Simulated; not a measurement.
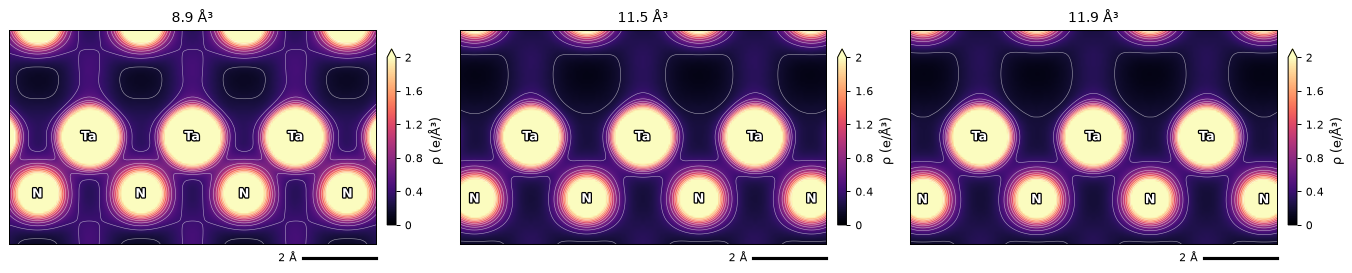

TaN. The valence charge density (pseudo) of cells scaled evenly to different volumes (given per atom above each panel), on the (110) plane of each (indices in the axes of the cell below), at one length scale and on one colour scale.

Computed with DFT PBEsol, scalar-relativistic, plane waves, PAW.

The density is the valence pseudo-density of a PAW calculation; it isn't the true density close to the nuclei.

The largest cell:

```
Ta N
1.0
     2.97640    0.00000    0.00000
    -1.48820    2.57764    0.00000
     0.00000    0.00000    3.10320
Ta N
1 1
Direct
  0.33333 0.66667 0.50000
  0.00000 0.00000 0.00000
```

| volume (Å³/atom) | Ta–N contact in the plane (Å) | ρ at its midpoint (e/Å³) | pressure (GPa) | 
| --- | --- | --- | --- |
| 8.93 | 2.104 | 0.714 | 89.7 | 
| 9.35 | 2.136 | ? | ? | 
| 11.48 | 2.287 | 0.481 | −24.2 | 
| 11.90 | 2.315 | 0.455 | −32.6 | 

Q: What values belong in the row with question marks?

A: Over the known rows ln ρ falls by 2.14 per Å of Ta–N distance (a least-squares line), which gives 0.666 e/Å³ at 2.136 Å; the calculation gives 0.663 e/Å³. For the pressure, a straight line in volume between the neighbouring rows gives 70.9 GPa; the calculation gives 59.3, lower because pressure rises ever faster on compression.

Timing: 4 timed runs behind this (PBEsol single point; inputs of 2 atoms) took 5.3 to 5.9 s of wall time each, on one thread of AMD EPYC 9R45 (Zen 5). Launch command: `dft run input.yaml --threads 1 --pin off --max-ram 2048MiB --backend cpu --events-out ev --progress --plain --runs-dir out`. The hosts were shared with other jobs. The program was a development build.
